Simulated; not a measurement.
# hypothetical ScMn2Pb2: which magnetic order is lowest, part 2 of 2

Aim: find out whether hypothetical ScMn2Pb2 carries moments, and which collinear order costs least.

Plane-wave spin-polarised DFT; first run at PBEsol; each input names its own settings.

So far: The starting structure; A first, coarse relaxation; Relaxing the structure. The relaxed cell has a = 3.888, c = 13.236 Å (conventional setting).

### 4. Start 1: ferro ++

Level of this step: PBEsol; plane-wave spin-polarised DFT, collinear, default PAW files, self-consistent single point.

The first start has every moment pointing the same way.

The input, input.yaml:

```yaml
crystal:
  lattice:
    - [-1.94383012, 1.94383012, 6.61822536]
    - [1.94383012, -1.94383012, 6.61822536]
    - [1.94383012, 1.94383012, -6.61822536]
  atoms:
    - { symbol: Sc, position: [0.0, 0.0, 0.0] }
    - { symbol: Mn, position: [0.75, 0.25, 0.5], spin: 3.5 }
    - { symbol: Mn, position: [0.25, 0.75, 0.5], spin: 3.5 }
    - { symbol: Pb, position: [0.6126549, 0.6126549, 0.0] }
    - { symbol: Pb, position: [0.3873451, 0.3873451, 0.0] }
magnetization:
  spin_polarized: true
kpoints:
  mp_grid: { grid: [16, 16, 16] }
hamiltonian:
  xc: pbesol
scf:
  occupations: { method: fermi_dirac, width: 0.05 }
  lower_state_search: "off"
checkpoint:
  write: ground.run
  compress: false
  write_wavefunctions: false
  write_every: 100000
```

The run is started by

```sh
$ dft run input.yaml --threads 2 --pin off --max-ram 5120MiB --backend cpu --events-out ev --progress --plain --runs-dir out
```

Numbers of over 12 decimals in the logs are rounded to 6 here.

Log:

```text
[...]
Crystal: 5 atoms, lattice volume = 100.027 Å³
Basis set: ecut = 420 eV, 1963 PW (Γ), FFT grids on a1+a3, a2+a3, a3
Bands: 46, of which v1, the nominal top of the filled ones, is band 35 counted from 1 (34 counted from 0)
Symmetry: 16 space group operations
[...]
k-points: 349 of 4096
[...]
Starting moments: Σ|m| = 7 μB on 2 of 5 sites
[...]
SCF iter   1: F=—  HF=-33363.138202 eV  |F-HF|=—  |Δ(HF+E_count)|=         —  Δρ=1.38e-1 (↑6.17e-2 ↓1.38e-1)  dr2=6.99e1  dr2_m=1.62e0  M=4.298 μB ∫|m|=5.058 μB  β_m=0.30  ethr=3.10e-3  ⟨swp⟩=7.1  Hψ=130908  notcnv=0  defer=6
[...]
SCF iter  17: F=-33357.138331 eV  HF=-33357.138331 eV  |F-HF|=3.28e-9  |Δ(HF+E_count)|=   2.58e-9  Δρ=8.71e-7 (↑8.71e-7 ↓6.64e-7)  dr2=3.30e-9  dr2_m=2.27e-11  M=4.913 μB ∫|m|=6.297 μB  ethr=3.90e-11  ⟨swp⟩=1.1  Hψ=69590  notcnv=0
SCF 1 converged in 17 iterations: F = -33357.138331 eV  dr2 = 3.30e-9
[...]
SCF converged after 17 iterations
an eigenvalue changed by more than its tolerance at an iteration that met the thresholds in force, so the SCF went on 1 time: the last check found none over its tolerance
Magnetization: 4.9133 μB (36.9567 up, 32.0433 down)
Absolute magnetization: 6.3082 μB (∫|ρ↑−ρ↓|, with the PAW one-centre terms)
[...]
Per-site moments (μB) at R_I (Å): [(-0.262748, 1.290043), (2.693058, 1.097859), (2.693058, 1.097859), (-0.042940, 1.097859), (-0.042940, 1.097859)]
Free energy (F): -33357.138331 eV
[...]
Internal energy: -33357.103679 eV  (E = F + TS)
E sigma→0 (E₀):  -33357.121005 eV
Entropy (-TS):   -0.034652 eV (-6.930 meV/atom)
Fermi energy:    13.401282 eV
[...]
```

Run time: 2.3 min. Hardware: 2 threads of Arm Neoverse V2, shared host; peak memory 1.9 GiB.

Site moment by atom:

| atom | site moment (μB) |
| --- | --- |
| Sc1 | -0.26 |
| Mn2 | 2.69 |
| Mn3 | 2.69 |
| Pb4 | -0.04 |
| Pb5 | -0.04 |

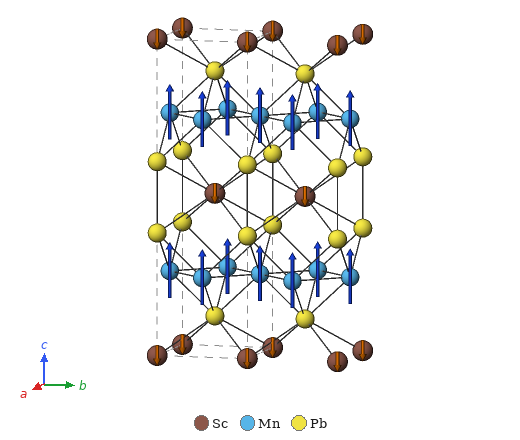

Site moment as arrows, the longest 2.69 μB. Up and down stand for the sign. Arrows give size and sign along the axis of quantisation, drawn up and down the page. Each arrow also spans its atom, so small moments look longer than they are. The two directions have two colours. 1×2×1 conventional cells are drawn. Some periodic images of atoms are drawn too.

The run ends ferromagnetic, with moments up to 2.69 μB.

### 5. Start 2: antiferro +−

Now an order with opposed moments, at the same cutoff and smearing.

input.yaml, as its differences from that of step 4:

```diff
@@ -8,3 +8,3 @@
     - { symbol: Mn, position: [0.75, 0.25, 0.5], spin: 3.5 }
-    - { symbol: Mn, position: [0.25, 0.75, 0.5], spin: 3.5 }
+    - { symbol: Mn, position: [0.25, 0.75, 0.5], spin: -3.5 }
     - { symbol: Pb, position: [0.6126549, 0.6126549, 0.0] }
```

Log:

```text
[...]
Crystal: 5 atoms, lattice volume = 100.027 Å³
Basis set: ecut = 420 eV, 1963 PW (Γ), FFT grids on a1+a3, a2+a3, a3
Bands: 46, of which v1, the nominal top of the filled ones, is band 35 counted from 1 (34 counted from 0)
Symmetry: 8 space group operations
[...]
k-points: 349 of 4096 (time reversal used)
[...]
Starting moments: Σ|m| = 7 μB on 2 of 5 sites
Starting magnetic order: antiferromagnet; an inversion exchanges its spin sublattices: spin-degenerate at every k-point
[...]
SCF iter   1: F=—  HF=-33362.647100 eV  |F-HF|=—  |Δ(HF+E_count)|=         —  Δρ=1.13e-1 (↑1.13e-1 ↓1.13e-1)  dr2=7.69e1  dr2_m=2.12e0  M=0.000 μB ∫|m|=4.866 μB  β_m=0.30  ethr=3.10e-3  ⟨swp⟩=6.2  Hψ=129403  notcnv=0  defer=82
[...]
SCF iter  15: F=-33357.008697 eV  HF=-33357.008697 eV  |F-HF|=1.50e-8  |Δ(HF+E_count)|=   2.61e-8  Δρ=2.06e-6 (↑1.99e-6 ↓2.06e-6)  dr2=2.34e-8  dr2_m=4.97e-10  M=-0.000 μB ∫|m|=6.904 μB  ethr=1.45e-10  ⟨swp⟩=10.3  Hψ=126519  notcnv=0
SCF 1 converged in 15 iterations: F = -33357.008697 eV  dr2 = 2.34e-8
[...]
SCF converged after 15 iterations
Magnetization: -0.0000 μB (34.5000 up, 34.5000 down)
Absolute magnetization: 6.9218 μB (∫|ρ↑−ρ↓|, with the PAW one-centre terms)
[...]
Per-site moments (μB) at R_I (Å): [(2.128880010814175e-6, 1.290043), (3.122307, 1.097859), (-3.122323, 1.097859), (7.58349285162219e-8, 1.097859), (7.583492807245207e-8, 1.097859)]
Free energy (F): -33357.008697 eV
[...]
Internal energy: -33356.966346 eV  (E = F + TS)
E sigma→0 (E₀):  -33356.987521 eV
Entropy (-TS):   -0.042351 eV (-8.470 meV/atom)
Fermi energy:    13.621414 eV
[...]
```

It took 3.5 min on 2 threads; peak memory 2.1 GiB.

Site moment by atom:

| atom | site moment (μB) |
| --- | --- |
| Sc1 | 0.00 |
| Mn2 | 3.12 |
| Mn3 | -3.12 |
| Pb4 | 0.00 |
| Pb5 | 0.00 |

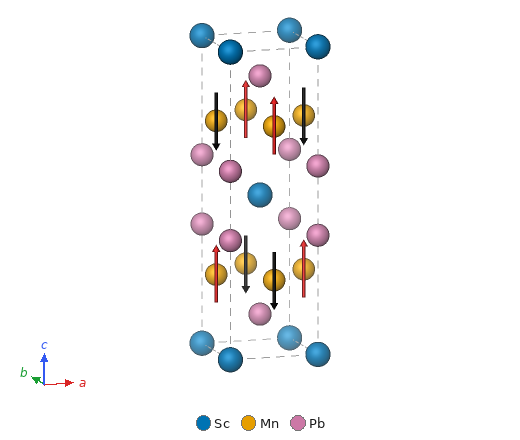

Site moment as arrows, the longest 3.12 μB. Up and down stand for the sign. Arrows give size and sign along the axis of quantisation, drawn up and down the page. The two directions have two colours. Some periodic images of atoms are drawn too.

The run ends antiferromagnetic, with moments up to 3.12 μB, 25.9 meV an atom above the first run in free energy.

### 6. Order 3, typed as antiferro q=(0,1/2,0) +−+−

Wavevectors q are in fractions of the reciprocal vectors of the first cell as typed.

This order needs a doubled cell of 10 atoms.

input.yaml, the sections that differ from step 5:

```yaml
crystal:
  lattice:
    - [-1.94383012, 1.94383012, 6.61822536]
    - [3.88766024, -3.88766024, 13.23645072]
    - [1.94383012, 1.94383012, -6.61822536]
  atoms:
    - { symbol: Sc, position: [0.0, 0.0, 0.0] }
    - { symbol: Sc, position: [0.0, 0.5, 0.0] }
    - { symbol: Mn, position: [0.75, 0.125, 0.5], spin: 3.5 }
    - { symbol: Mn, position: [0.75, 0.625, 0.5], spin: -3.5 }
    - { symbol: Mn, position: [0.25, 0.375, 0.5], spin: 3.5 }
    - { symbol: Mn, position: [0.25, 0.875, 0.5], spin: -3.5 }
    - { symbol: Pb, position: [0.6126549, 0.30632745, 0.0] }
    - { symbol: Pb, position: [0.6126549, 0.80632745, 0.0] }
    - { symbol: Pb, position: [0.3873451, 0.19367255, 0.0] }
    - { symbol: Pb, position: [0.3873451, 0.69367255, 0.0] }
kpoints:
  mp_grid: { grid: [16, 8, 16] }
# magnetization, hamiltonian, scf, checkpoint: as in step 5
```

Log:

```text
basis.fft_grid_basis auto: the FFT boxes are laid along the combinations [[1, 0, 1], [0, 1, 2], [0, 0, 1]] of the cell's own vectors, 3.888, 7.775 and 7.166 Å long. The dense box has 27×54×48 points. Along the cell's own vectors, as sized, it would have 48×96×48, 3.16 times as many. Of the 4 symmetry operations that the crystal satisfies within crystal.symmetry.tolerance (time reversal apart; of a slab, those that ke [...]
Engine: dft, aarch64-unknown-linux-gnu
Pseudopotentials: kind: paw
[...]
Functional definition: PBEsol
  exchange = pbesol_x
  correlation = pbesol_c
name one with --spill-dir DIR, on a local disk that has 2.57 GiB free on top of a fifth of its size, which is kept free (a 1 TiB disk: 207.37 GiB free)
with nothing else changed it takes a maximum of at least 6.47 GiB, with nothing to spare, and 7.12 GiB leaves up to a tenth: --max-ram 7.12GiB where that set the maximum, else more of the term that did, and with no share typed, where 7.12 GiB is over 0.88 of the host's memory or its container's limit, a share of 0.88 or more that holds the maximum too (--max-ram-frac F), where one does; The budget is ten elevenths of [...]
```

Run time: 2 s. Hardware: 2 threads; peak memory 0.32 GiB.

The run ended with an error.

### 7. Run 4 (antiferro q=(0,0,1/2) +−+−)

The cell is doubled to 10 atoms to hold this order.

input.yaml, the sections that differ from step 6:

```yaml
crystal:
  lattice:
    - [-1.94383012, 1.94383012, 6.61822536]
    - [1.94383012, -1.94383012, 6.61822536]
    - [3.88766024, 3.88766024, -13.23645072]
  atoms:
    - { symbol: Sc, position: [0.0, 0.0, 0.0] }
    - { symbol: Sc, position: [0.0, 0.0, 0.5] }
    - { symbol: Mn, position: [0.75, 0.25, 0.25], spin: 3.5 }
    - { symbol: Mn, position: [0.75, 0.25, 0.75], spin: -3.5 }
    - { symbol: Mn, position: [0.25, 0.75, 0.25], spin: 3.5 }
    - { symbol: Mn, position: [0.25, 0.75, 0.75], spin: -3.5 }
    - { symbol: Pb, position: [0.6126549, 0.6126549, 0.0] }
    - { symbol: Pb, position: [0.6126549, 0.6126549, 0.5] }
    - { symbol: Pb, position: [0.3873451, 0.3873451, 0.0] }
    - { symbol: Pb, position: [0.3873451, 0.3873451, 0.5] }
kpoints:
  mp_grid: { grid: [16, 16, 8] }
# magnetization, hamiltonian, scf, checkpoint: as in step 6
```

Log:

```text
basis.fft_grid_basis auto: the FFT boxes are laid along the combinations [[1, 1, 1], [0, 1, 0], [-1, 1, 0]] of the cell's own vectors, 5.498, 7.166 and 5.498 Å long. The dense box has 40×48×40 points. Along the cell's own vectors, as sized, it would have 48×48×96, 2.88 times as many. Of the 8 symmetry operations that the crystal satisfies within crystal.symmetry.tolerance (time reversal apart; of a slab, those that k [...]
Engine: dft, aarch64-unknown-linux-gnu
Pseudopotentials: kind: paw
[...]
SCF iter  11: F=—  HF=-66714.046825 eV  |F-HF|=—  |Δ(HF+E_count)|=   3.69e-5  Δρ=1.27e-4 (↑1.27e-4 ↓1.27e-4)  dr2=2.13e-4  dr2_m=1.01e-6  M=0.000 μB ∫|m|=13.454 μB  β_m=0.80  ethr=6.67e-7  ⟨swp⟩=1.0  Hψ=28090  notcnv=0  defer=2672
SCF iter  12: F=—  HF=-66714.046822 eV  |F-HF|=—  |Δ(HF+E_count)|=   3.21e-6  Δρ=2.79e-5 (↑2.79e-5 ↓2.79e-5)  dr2=9.34e-6  dr2_m=2.49e-7  M=0.000 μB ∫|m|=13.453 μB  β_m=0.78  ethr=1.55e-7  ⟨swp⟩=1.2  Hψ=28025  notcnv=0  defer=2672
SCF iter  13: F=—  HF=-66714.046797 eV  |F-HF|=—  |Δ(HF+E_count)|=   2.56e-5  Δρ=5.49e-6 (↑5.49e-6 ↓5.49e-6)  dr2=4.47e-7  dr2_m=4.21e-9  M=0.000 μB ∫|m|=13.453 μB  β_m=0.85  ethr=6.77e-9  ⟨swp⟩=2.0  Hψ=31679  notcnv=0  defer=2672
```

It took 3.8 min on 2 threads; peak memory 4.5 GiB.

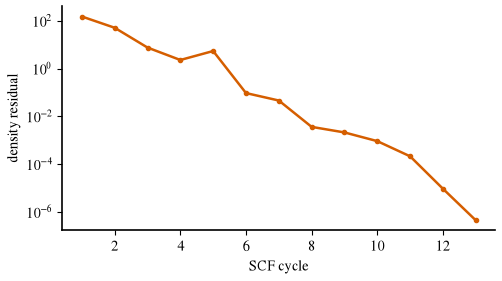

Residual by cycle in this run.

The run was cut off at its time limit.

After 13 cycles the residual stands at 4.5e-7.

### 8. Energies of the orders

Lowest of the starts tried; no proof of the ground state. Ranking, by row:

| typed order | final state | order kept | energy over the lowest (meV an atom) | energy (meV a magnetic atom) | largest moment (μB) | net moment (μB a cell) | atoms |
| --- | --- | --- | --- | --- | --- | --- | --- |
| ferro ++ | ferromagnetic | yes | 0 | 0 | 2.693 | 4.913 | 5 |
| antiferro +- | antiferromagnetic | yes | 25.93 | 64.82 | 3.122 | 0 | 5 |

### 9. What came out

- lowest state found: ferromagnetic (typed ferro ++)
- largest site moment in that state: 2.69 μB
- net moment a cell in that state: 4.91 μB
- next state: antiferromagnetic, 64.8 meV a magnetic atom higher

In words: Of the runs that finished, the ferromagnetic state from the start «ferro ++» lies lowest, with moments up to 2.69 μB, 65 meV a magnetic atom below the next, an antiferromagnetic state. Not in the ranking, since the run did not finish: «antiferro q=(0,1/2,0) +−+−» and «antiferro q=(0,0,1/2) +−+−». Over both relaxations the volume changed by +8.7 %. The shortest Mn–Mn distance went from 2.89 to 2.75 Å.

**Limits.** Only free energies at a smearing of 0.05 eV are compared; with states at the Fermi level the differences shift at zero width. Only the starts of this study were tried, which is no proof of the ground state: further patterns and wavevectors are not in the ranking. The program's own search for lower states was off in the run that this rests on. The compound is invented; its stability against other structures was not tested.

[Logs and program files are shortened in this print: banners, set-up blocks, solver, clock and traceback lines can be left out without a mark of their own.]

[Logs are printed without paths, hosts, clocks, repeated set-up lines and the standing remarks that a program may print on its own settings, such as how far it seeks lower states.]

[Hosts, paths, dates, database ids (printed as entryN), source tags and the programs' standing remarks are cut or masked in the printed files.]

[Where a cell is said to come from a database of computed structures, the database is the Materials Project.]
